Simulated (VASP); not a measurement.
# A VASP study of LaBi (LDA): structure first, properties next

Aim: relax LaBi with LDA, compute its properties on that cell and hold them against experiment. The steps: relaxing cell and atoms (LDA), second relaxation, density, ELF and potential (LDA), bands along the symmetry lines (LDA), density of states (LDA), bands along the symmetry lines (LDA + SOC), zone-centre phonons (LDA), volume scan with LDA and fit for LDA. The start is a cell from a database of measured crystal structures.

Main program and level: VASP 6.6.1; LDA; plane waves and PAW (La, Bi_d), in the first sound run; inputs show where later runs differ.

The experiments to compare with:

For LaBi, rock salt (B1) (powder from In-flux crystals, neon medium), “Tuning the electronic and the crystalline structure of LaBi by pressure” (2016, arxiv:1607.03560) gives, by high-pressure synchrotron XRD: bulk modulus (Birch-Murnaghan fit, reference pressure 0) 52 ± 1 GPa [Birch-Murnaghan fit with P0 and V0 held fixed].

Report form: the programs' logs are mostly left out.

The database entry behind the starting cell differs from later determinations by our own check (about 0.2 % short), so it need not match the best structure at ambient conditions.

## 1. The starting structure

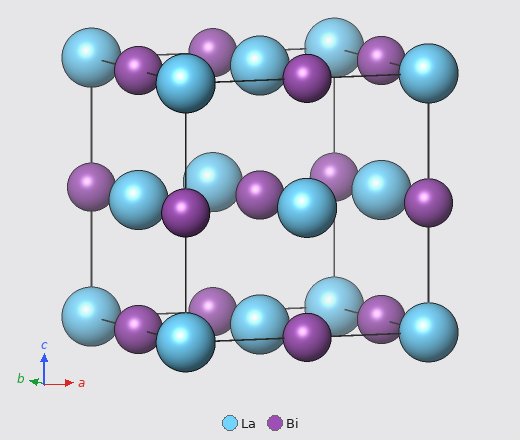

The cell as given, slightly off an axis (lanthanum blue, bismuth purple). This picture shows the conventional cell, with its axes. Some periodic images of atoms are drawn too.

Coordinates:

```cif
data_structure
_symmetry_space_group_name_H-M 'P 1'
_symmetry_Int_Tables_number 1
_cell_length_a 4.6422
_cell_length_b 4.6422
_cell_length_c 4.6422
_cell_angle_alpha 60.000
_cell_angle_beta 60.000
_cell_angle_gamma 60.000
_cell_volume 70.74
loop_
_atom_site_label
_atom_site_type_symbol
_atom_site_fract_x
_atom_site_fract_y
_atom_site_fract_z
_atom_site_occupancy
La1 La 0.00000 0.00000 0.00000 1
Bi2 Bi 0.50000 0.50000 0.50000 1
```

## 2. Relaxing cell and atoms (LDA)

Properties are meant for the cell that this level of theory prefers, so cell and atoms are relaxed first (ISIF = 3) until forces and stress are small; EDIFFG sets the threshold. LDA, the lowest rung, knows the local density alone.

File INCAR:

```
SYSTEM = LaBi
PREC = Accurate
ENCUT = 400
EDIFF = 1E-06
NELM = 100
ISMEAR = 1
SIGMA = 0.2
LREAL = .FALSE.
ALGO = Normal
GGA = CA
NBANDS = 19
LASPH = .TRUE.
LORBIT = 11
LWAVE = .FALSE.
LCHARG = .FALSE.
KPAR = 2
IBRION = 2
NSW = 60
ISIF = 3
EDIFFG = -0.01
```

File POSCAR:

```
LaBi
1.0
    0.0000000000      3.2825000000      3.2825000000
    3.2825000000      0.0000000000      3.2825000000
    3.2825000000      3.2825000000      0.0000000000
La Bi
1 1
Direct
    0.0000000000      0.0000000000      0.0000000000
    0.5000000000      0.5000000000      0.5000000000
```

File KPOINTS:

```
Automatic mesh
0
Gamma
5 5 5
0 0 0
```

PAW data sets: La and Bi_d (LDA family, release 64).

On the command line:

```sh
mpirun -np 2 vasp_std
```

The job ended after 7.6 s (2 MPI ranks of AMD EPYC 9R45, shared host; peak memory 0.27 GiB).

The k-mesh is coarse for a metal. The run keeps the 48 symmetry operations of its start, so it cannot find a distortion of lower symmetry.

Relaxation path:

```tsv
step	energy less that of the first step (eV)	largest force (eV/Å)	pressure (GPa)	volume (Å³)
1	0.0000	0.0000	-1.47	70.74
2	-0.0041	0.0000	1.17	67.47
3	-0.0089	0.0000	-0.02	68.83
```

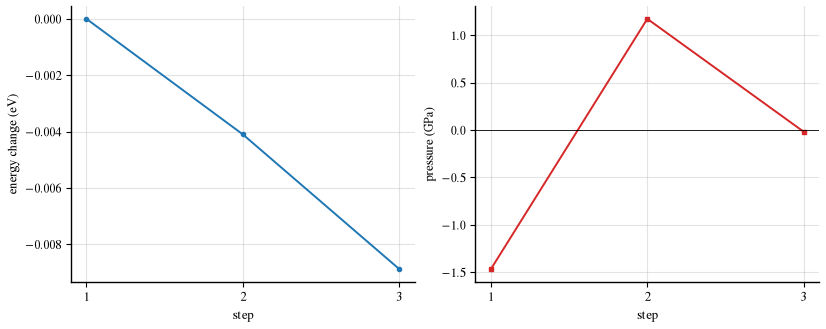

Energy and pressure along the relaxation.

```tsv
conventional cell, symmetrised	before	after	change
a (Å)	6.565	6.505	-0.9 %
b (Å)	6.565	6.505	-0.9 %
c (Å)	6.565	6.505	-0.9 %
volume (Å³/atom)	35.37	34.41	-2.7 %
```

Final coordinates:

```xyz
2
Lattice="0.0000 3.2527 3.2527 3.2527 0.0000 3.2527 3.2527 3.2527 0.0000" Properties=species:S:1:pos:R:3 pbc="T T T"
La    0.0000    0.0000    0.0000
Bi    3.2527    3.2527    3.2527
```

This step gave:

```
electrons                       : 26
bands                           : 19
irreducible k-points            : 10
symmetry operations             : 48
free energy (TOTEN)             : -12.28 eV
energy at zero smearing         : -12.28 eV
Fermi energy                    : 6.851 eV
pressure                        : -0.01823 GPa
metallic                        : yes
SCF cycles over all ionic steps : 30
```

It ends with forces that vanish by symmetry and a pressure of -0.02 GPa. The volume lies -2.7 % from that of the database's start, which holds the thermal and zero-point expansion of its experiment.

## 3. Second relaxation

A relaxation keeps the plane waves of the cell it began with, so it is repeated from the new cell, on a basis made for it.

INCAR is that of step 2.

File POSCAR:

```
LaBi
1.0
    0.0000000000      3.2526965956      3.2526965956
    3.2526965956      0.0000000000      3.2526965956
    3.2526965956      3.2526965956      0.0000000000
La Bi
1 1
Direct
    0.0000000000      0.0000000000      0.0000000000
    0.5000000000      0.5000000000      0.5000000000
```

KPOINTS is that of step 2.

On the command line:

```sh
mpirun -np 2 vasp_std
```

The job ended after 3.2 s (2 MPI ranks; peak memory 0.25 GiB).

Little changed from the start: no atom moved by 0.005 Å and no cell edge by 0.1 %.

This step gave:

* energy at zero smearing: -12.27 eV
* pressure: -0.02648 GPa
* SCF cycles over all ionic steps: 12

It ends with forces that vanish by symmetry and a pressure of -0.03 GPa. The volume moved by under 0.01 %: the run met its threshold at the first step.

## 4. Density, ELF and potential (LDA)

The relaxed cell gets a fresh self-consistent run, on a basis set for its own volume, to fix the density and to check the remaining stress.

Changes to INCAR since step 3:

```diff
@@ -14,7 +14,5 @@
 LWAVE = .FALSE.
-LCHARG = .FALSE.
-KPAR = 2
-IBRION = 2
-NSW = 60
-ISIF = 3
-EDIFFG = -0.01
+LCHARG = .TRUE.
+ISIF = 2
+LELF = .TRUE.
+LVHAR = .TRUE.
```

POSCAR is that of step 3.

KPOINTS is that of step 3.

On the command line:

```sh
mpirun -np 2 vasp_std
```

Wall time 3.4 s (2 MPI ranks); peak memory 0.22 GiB.

Numbers from this step:

```
SCF cycles : 11
bands      : 20
pressure   : -0.03690 GPa
```

Valence electrons inside each PAW sphere by angular momentum. Sphere charges, by row:

```tsv
atom	s (e)	p (e)	d (e)	f (e)	tot (e)
La1	2.03	5.636	0.72	0.137	8.523
Bi2	1.442	1.753	9.879	0	13.07
```

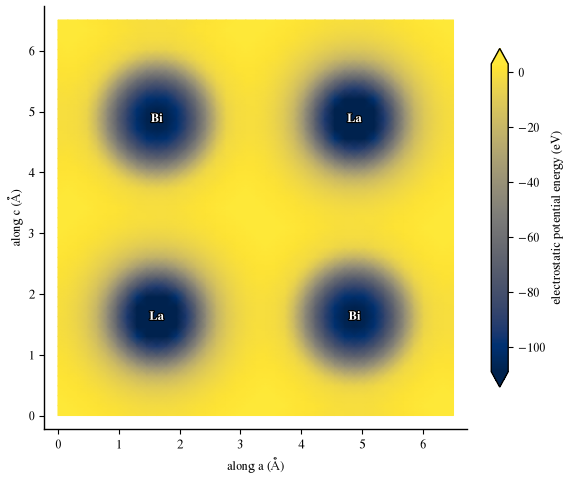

Electrostatic potential energy in the ac plane of the conventional cell at fractional y = 0.000, with atoms of La and Bi within 0.2 Å of it. With pseudopotentials it is smooth inside the atoms' cores, unlike the true potential. The map starts off the cell's origin, so that atoms lie inside it.

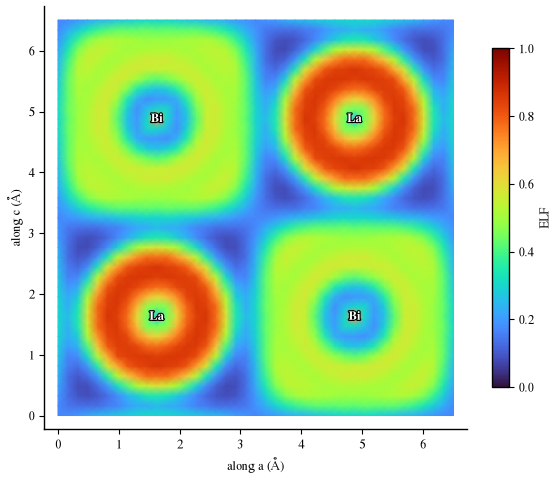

ELF in the ac plane of the conventional cell at fractional y = 0.000, with atoms of La and Bi within 0.2 Å of it. It is the smooth field of the valence electrons, not physical close to the nuclei. The map starts off the cell's origin, so that atoms lie inside it.

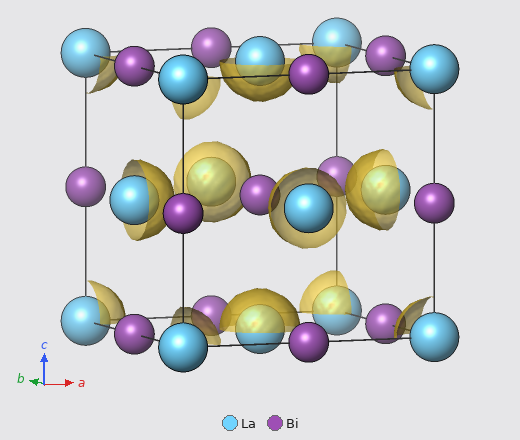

Surface of ELF = 0.78.

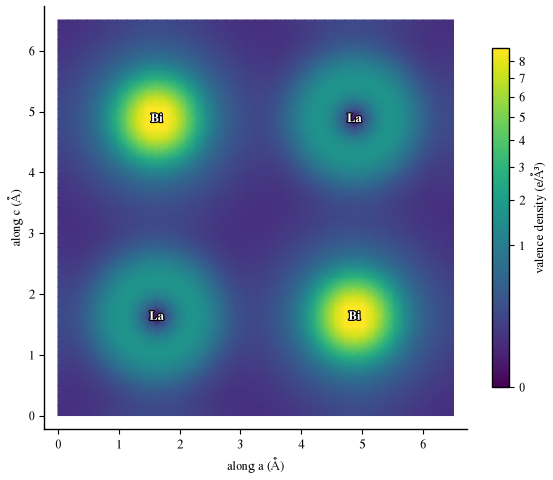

Valence density in the ac plane of the conventional cell at fractional y = 0.000, with atoms of La and Bi within 0.2 Å of it. It is the smooth field of the valence electrons, not physical close to the nuclei. The map starts off the cell's origin, so that atoms lie inside it. The colour scale is stretched toward low values.

In this run the pressure is -0.04 GPa, small enough to go on.

## 5. Bands along the symmetry lines (LDA)

The mesh alone shows little of the dispersion and can miss band extrema, so KPOINTS_OPT adds a path through the symmetry points after the self-consistent cycle.

File INCAR:

```
SYSTEM = LaBi
PREC = Accurate
ENCUT = 400
EDIFF = 1E-06
NELM = 100
ISMEAR = 1
SIGMA = 0.2
LREAL = .FALSE.
ALGO = Normal
GGA = CA
NBANDS = 25
LASPH = .TRUE.
LORBIT = 11
LWAVE = .FALSE.
LCHARG = .FALSE.
KPAR = 2
```

POSCAR is that of step 4.

KPOINTS is that of step 4.

File KPOINTS_OPT:

```
Line mode
16
Line-mode
Reciprocal
  0.00000000   0.00000000   0.00000000 GAMMA
  0.50000000   0.00000000   0.50000000 X

  0.50000000   0.00000000   0.50000000 X
  0.50000000   0.25000000   0.75000000 W

  0.50000000   0.25000000   0.75000000 W
  0.37500000   0.37500000   0.75000000 K

  0.37500000   0.37500000   0.75000000 K
  0.00000000   0.00000000   0.00000000 GAMMA

  0.00000000   0.00000000   0.00000000 GAMMA
  0.50000000   0.50000000   0.50000000 L

  0.50000000   0.50000000   0.50000000 L
  0.62500000   0.25000000   0.62500000 U

  0.62500000   0.25000000   0.62500000 U
  0.50000000   0.25000000   0.75000000 W

  0.50000000   0.25000000   0.75000000 W
  0.50000000   0.50000000   0.50000000 L

  0.50000000   0.50000000   0.50000000 L
  0.37500000   0.37500000   0.75000000 K

  0.62500000   0.25000000   0.62500000 U
  0.50000000   0.00000000   0.50000000 X
```

On the command line:

```sh
mpirun -np 2 vasp_std
```

Run time: 29 s. Hardware: 2 MPI ranks; peak memory 0.33 GiB.

Spin-orbit coupling is off here; with elements this heavy it splits and shifts levels by tenths of an eV or more.

This step gave:

| Property | Result |
| --- | --- |
| bands | 25 |
| pressure | -0.04198 GPa |

The electronic bands at the labelled points (eV, zero at the Fermi level; # counts the bands kept):

```tsv
point	#1	#2	#3	#4	#5	#6	#7
Γ	0.39	0.39	0.39	1.36	1.36	1.36	1.86
X	-1.42	-0.16	-0.11	-0.11	2.03	2.07	2.11
W	-1.68	-1.30	-1.30	1.71	1.71	2.08	2.08
K	-1.78	-1.40	-0.87	1.09	2.00	2.02	2.10
Γ	0.39	0.39	0.39	1.36	1.36	1.36	1.86
L	-3.23	-1.55	-1.55	1.80	2.00	2.00	2.18
U	-1.78	-1.40	-0.87	1.09	2.00	2.02	2.10
W	-1.68	-1.30	-1.30	1.71	1.71	2.08	2.08
L	-3.23	-1.55	-1.55	1.80	2.00	2.00	2.18
K	-1.78	-1.40	-0.87	1.09	2.00	2.02	2.10
jump to U	-1.78	-1.40	-0.87	1.09	2.00	2.02	2.10
X	-1.42	-0.16	-0.11	-0.11	2.03	2.07	2.11
```

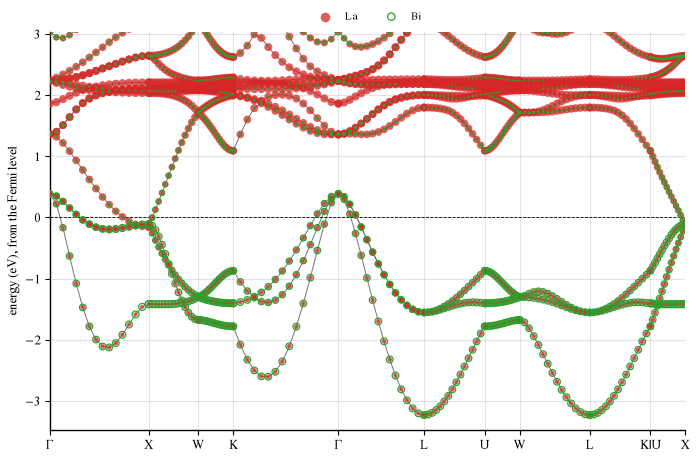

Electronic bands along the path; dots are coloured as in the legend, and their area grows with the weight.

There is no gap at this level.

## 6. Density of states (LDA)

Here the states are counted by energy and projected on the atoms. The mesh is finer than in the run before.

Changes to INCAR since step 5:

```diff
@@ -5,3 +5,3 @@
 NELM = 100
-ISMEAR = 1
+ISMEAR = -5
 SIGMA = 0.2
@@ -16 +16,2 @@
 KPAR = 2
+NEDOS = 2001
```

POSCAR is that of step 5.

File KPOINTS:

```
Automatic mesh
0
Gamma
8 8 8
0 0 0
```

On the command line:

```sh
mpirun -np 2 vasp_std
```

Elapsed: 8 s, on 2 MPI ranks; peak memory 0.3 GiB.

With tetrahedra the forces and stress of a metal are not exact derivatives of the energy.

This step gave:

```
SCF cycles             : 12
irreducible k-points   : 29
free energy (TOTEN)    : -12.29 eV
Fermi energy           : 6.988 eV
pressure               : -0.03050 GPa
DOS at the Fermi level : 0.1576 states/eV/cell
```

The density of states has structure finer than the step of the table below, so its rows give means over 1 eV, whole bins alone (the curve runs from -12.0 to 2.01 eV). Peaks (eV: height): total -1.5: 7.54; Bi p -2.6: 0.521, -1.5: 2.22; La d -1.5: 1.04, 1.6: 0.547, 1.8: 0.629; Bi s -9.8: 3.33.

States under -12.0 eV and over 2.0 eV are left out. The density of states by energy, zero at the Fermi level; means over each step; values in states/eV/cell:

```tsv
energy (eV)	total	La f	Bi p	La d	Bi s
-11	0.00192	0	0	0	0.00124
-10	1.95	0.00349	9.4e-4	0.0216	1.36
-9	0.0480	1.6e-4	1.6e-5	1.8e-4	0.0338
-8	0	0	0	0	0
-7	0	0	0	0	0
-6	0	0	0	0	0
-5	0	0	0	0	0
-4	0	0	0	0	0
-3	0.764	0.00417	0.195	0.0517	0.00425
-2	1.74	0.0154	0.493	0.171	0.00837
-1	3.24	0.0933	0.974	0.444	0.00434
0	0.382	0.0420	0.0930	0.0554	3.5e-4
1	1.57	0.565	0.0686	0.294	0.00326
```

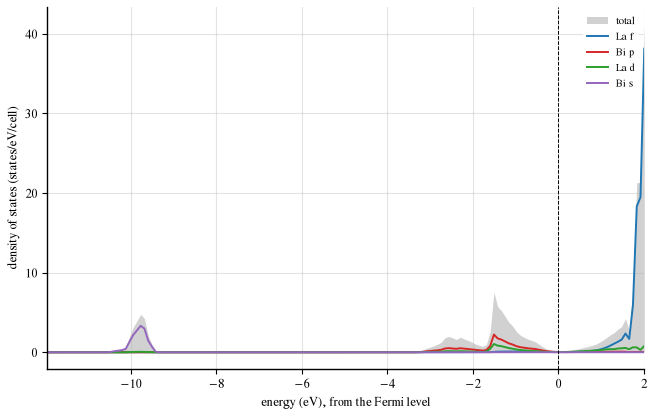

Density of states against energy.

The finer mesh and the other smearing move the Fermi level by +0.14 eV from the 5×5×5 run, one measure of the sampling error in the zero of the bands above. Of the states within 0.3 eV of the Fermi level, the largest shares in the PAW spheres are Bi p 24 %, La d 15 % and La f 12 %. The rest lies in smaller channels or between the spheres.

## 7. Bands along the symmetry lines (LDA + SOC)

This step: LDA, spin-orbit coupling; plane waves and PAW (La, Bi_d) (VASP 6.6.1).

Levels along the symmetry lines show where the bands peak and cross; KPOINTS_OPT computes them in the converged potential. Spin-orbit coupling needs spinors and the noncollinear program, where each band holds one electron.

File INCAR:

```
SYSTEM = LaBi
PREC = Accurate
ENCUT = 400
EDIFF = 1E-06
NELM = 100
ISMEAR = 1
SIGMA = 0.2
LREAL = .FALSE.
ALGO = Normal
GGA = CA
LNONCOLLINEAR = .TRUE.
MAGMOM = 0 0 0 0 0 0
NBANDS = 38
GGA_COMPAT = .FALSE.
LASPH = .TRUE.
LSORBIT = .TRUE.
LMAXMIX = 6
LORBIT = 11
LWAVE = .FALSE.
LCHARG = .FALSE.
KPAR = 2
```

POSCAR is that of step 6.

File KPOINTS:

```
Automatic mesh
0
Gamma
4 4 4
0 0 0
```

KPOINTS_OPT is that of step 5.

On the command line:

```sh
mpirun -np 2 vasp_ncl
```

Wall time 2.4 min (2 MPI ranks); peak memory 0.49 GiB.

This step gave:

| Quantity | Value |
| --- | --- |
| SCF cycles | 13 |
| bands | 38 |
| irreducible k-points | 8 |
| free energy (TOTEN) | -13.37 eV |
| energy at zero smearing | -13.37 eV |
| Fermi energy | 7.192 eV |
| pressure | -0.3122 GPa |

On-site spin-orbit energy by atom:

```tsv
atom	on-site spin-orbit energy (eV)
La1	-0.64
Bi2	-1.65
```

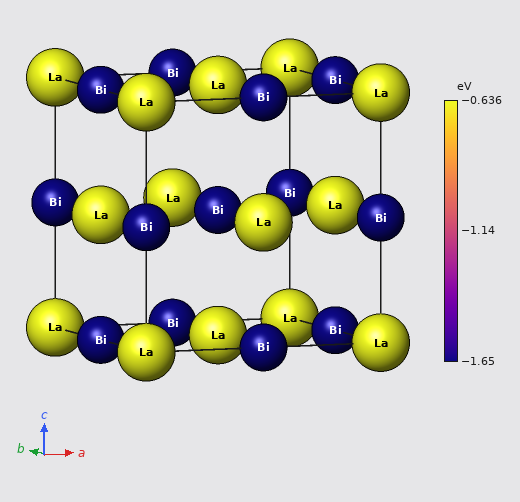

Atoms coloured by on-site spin-orbit energy. Some periodic images of atoms are drawn too.

Electronic bands along the path, in eV, zero at the Fermi level; # counts the bands kept:

```tsv
point	#3	#4	#5	#6	#7	#8	#9	#10
Γ	0.44	0.44	0.44	0.44	0.97	0.97	0.97	0.97
X	-0.88	-0.88	-0.50	-0.50	0.04	0.04	1.59	1.59
W	-1.49	-1.49	-1.45	-1.45	1.31	1.31	1.36	1.36
K	-1.67	-1.67	-1.06	-1.06	0.75	0.75	1.57	1.57
Γ	0.44	0.44	0.44	0.44	0.97	0.97	0.97	0.97
L	-2.21	-2.21	-1.57	-1.57	1.42	1.42	1.58	1.58
U	-1.67	-1.67	-1.06	-1.06	0.75	0.75	1.57	1.57
W	-1.49	-1.49	-1.45	-1.45	1.31	1.31	1.36	1.36
L	-2.21	-2.21	-1.57	-1.57	1.42	1.42	1.58	1.58
K	-1.67	-1.67	-1.06	-1.06	0.75	0.75	1.57	1.57
jump to U	-1.67	-1.67	-1.06	-1.06	0.75	0.75	1.57	1.57
X	-0.88	-0.88	-0.50	-0.50	0.04	0.04	1.59	1.59
```

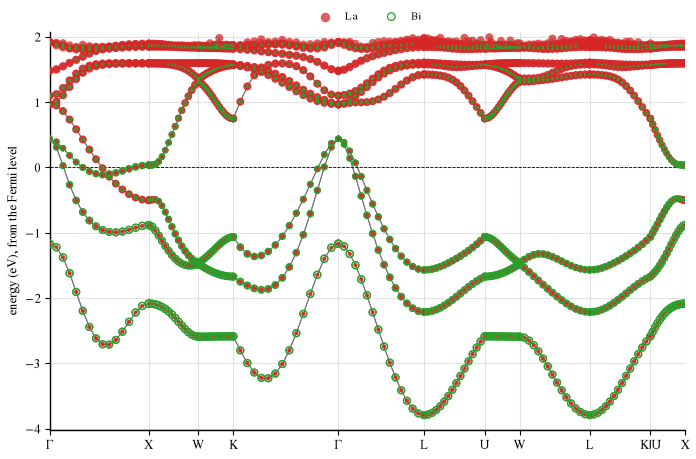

Electronic bands along the path; dots are coloured as in the legend, and their area grows with the weight.

At these settings, which differ from those of the relaxation, the cell is under a tension of 0.3 GPa.

## 8. Zone-centre phonons (LDA)

This step: LDA; plane waves and PAW (La, Bi_d) (VASP 6.6.1).

Zone-centre modes test whether the atoms sit at a minimum within this cell. IBRION = 8 takes the force constants from linear response, which needs tightly converged orbitals.

File INCAR:

```
SYSTEM = LaBi
PREC = Accurate
ENCUT = 400
EDIFF = 1E-08
NELM = 100
ISMEAR = 1
SIGMA = 0.2
LREAL = .FALSE.
ALGO = Normal
GGA = CA
NBANDS = 19
LASPH = .TRUE.
LORBIT = 11
LWAVE = .FALSE.
LCHARG = .FALSE.
KPAR = 2
IBRION = 8
ISIF = 2
```

POSCAR is that of step 7.

File KPOINTS:

```
Automatic mesh
0
Gamma
10 10 10
0 0 0
```

On the command line:

```sh
mpirun -np 2 vasp_std
```

Run time: 2.4 min. Hardware: 2 MPI ranks; peak memory 0.7 GiB.

Energies printed during the response cycles are not total energies of the cell.

This step gave:

```
bands                     : 19
irreducible k-points      : 47
pressure of the cell      : -0.08713 GPa
largest force of the cell : 0 eV/Å
Fermi energy              : 6.995 eV
```

The modes at Γ (shares of kinetic energy by element, %):

```tsv
mode	frequency (cm⁻¹)	symmetry	La %	Bi %
1	-0.6	acoustic	39	61
2	-0.6	acoustic	39	61
3	-0.6	acoustic	39	61
4	113.6	T1u	61	39
5	113.6	T1u	61	39
6	113.6	T1u	61	39
```

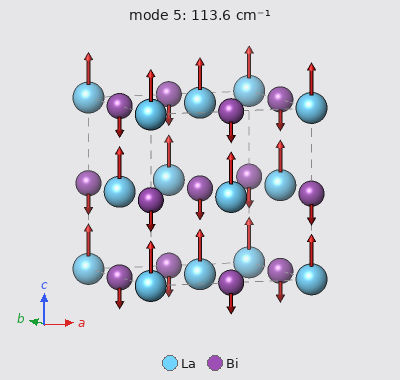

Displacement patterns of mode 5 at Γ; arrows are exaggerated. Some periodic images of atoms are drawn too.

The three acoustic modes lie within 0.6 cm⁻¹ of zero, and all others are real. By the characters of their eigenvectors the optical modes sort into (cm⁻¹) infrared active: T1u 114.

## 9. Volume scan with LDA, volume scale 0.94

An equation of state needs energies on both sides of the minimum, all on one mesh and cutoff.

Changes to INCAR since step 8:

```diff
@@ -3,3 +3,3 @@
 ENCUT = 400
-EDIFF = 1E-08
+EDIFF = 1E-06
 NELM = 100
@@ -16,3 +16,2 @@
 KPAR = 2
-IBRION = 8
 ISIF = 2
```

File POSCAR:

```
LaBi
1.0
    0.0000000000      3.1862964009      3.1862964009
    3.1862964009      0.0000000000      3.1862964009
    3.1862964009      3.1862964009      0.0000000000
La Bi
1 1
Direct
    0.0000000000      0.0000000000      0.0000000000
    0.5000000000      0.5000000000      0.5000000000
```

File KPOINTS:

```
Automatic mesh
0
Gamma
5 5 5
0 0 0
```

On the command line:

```sh
mpirun -np 2 vasp_std
```

The job ended after 3 s (2 MPI ranks; peak memory 0.25 GiB; 5 s of CPU time).

The scan keeps the cell's shape and the fractional positions fixed.

This step gave:

```
SCF cycles              : 11
irreducible k-points    : 10
free energy (TOTEN)     : -12.23 eV
energy at zero smearing : -12.23 eV
Fermi energy            : 7.487 eV
pressure                : 3.856 GPa
```

The pressure here is 3.86 GPa.

## 10. Volume scan with LDA, volume scale 0.96

INCAR is that of step 9.

File POSCAR:

```
LaBi
1.0
    0.0000000000      3.2087358473      3.2087358473
    3.2087358473      0.0000000000      3.2087358473
    3.2087358473      3.2087358473      0.0000000000
La Bi
1 1
Direct
    0.0000000000      0.0000000000      0.0000000000
    0.5000000000      0.5000000000      0.5000000000
```

KPOINTS is that of step 9.

On the command line:

```sh
mpirun -np 2 vasp_std
```

Elapsed: 3 s, on 2 MPI ranks; peak memory 0.25 GiB.

Numbers from this step:

```
free energy (TOTEN)     : -12.25 eV
energy at zero smearing : -12.25 eV
Fermi energy            : 7.262 eV
pressure                : 2.426 GPa
```

The pressure falls from 3.86 to 2.43 GPa.

The run ends at a pressure of 2.43 GPa.

## 11. Volume scan with LDA, volume scale 0.98

INCAR is that of step 10.

File POSCAR:

```
LaBi
1.0
    0.0000000000      3.2308657593      3.2308657593
    3.2308657593      0.0000000000      3.2308657593
    3.2308657593      3.2308657593      0.0000000000
La Bi
1 1
Direct
    0.0000000000      0.0000000000      0.0000000000
    0.5000000000      0.5000000000      0.5000000000
```

KPOINTS is that of step 10.

On the command line:

```sh
mpirun -np 2 vasp_std
```

Run time: 3 s. Hardware: 2 MPI ranks; peak memory 0.25 GiB; 4.9 s of CPU time.

The pressure falls from 2.43 to 1.13 GPa.

The run ends at a pressure of 1.13 GPa.

## 12. Volume scan with LDA, volume scale 1

INCAR is that of step 11.

File POSCAR:

```
LaBi
1.0
    0.0000000000      3.2526965956      3.2526965956
    3.2526965956      0.0000000000      3.2526965956
    3.2526965956      3.2526965956      0.0000000000
La Bi
1 1
Direct
    0.0000000000      0.0000000000      0.0000000000
    0.5000000000      0.5000000000      0.5000000000
```

KPOINTS is that of step 11.

On the command line:

```sh
mpirun -np 2 vasp_std
```

Wall time 3.2 s (2 MPI ranks); peak memory 0.25 GiB; 5.3 s of CPU time.

The pressure falls from 1.13 to -0.03 GPa.

The run ends at a pressure of -0.03 GPa.

(Continued in part 2 of 2.)

[Lines on the potential files, build, host, timing and source positions are cut from VASP's logs without a mark.]

[Logs are printed without paths, hosts, clocks, repeated set-up lines and the standing remarks that a program may print on its own settings, such as how far it seeks lower states.]

[Hosts, paths, dates, database ids (printed as entryN), source tags and the programs' standing remarks are cut or masked in the printed files.]

[A measured line is paired with the nearest computed mode of its activity, which favours agreement.]

[In band tables of VASP the shares of atoms and orbitals are scaled to a sum of 1 inside the atoms' spheres.]
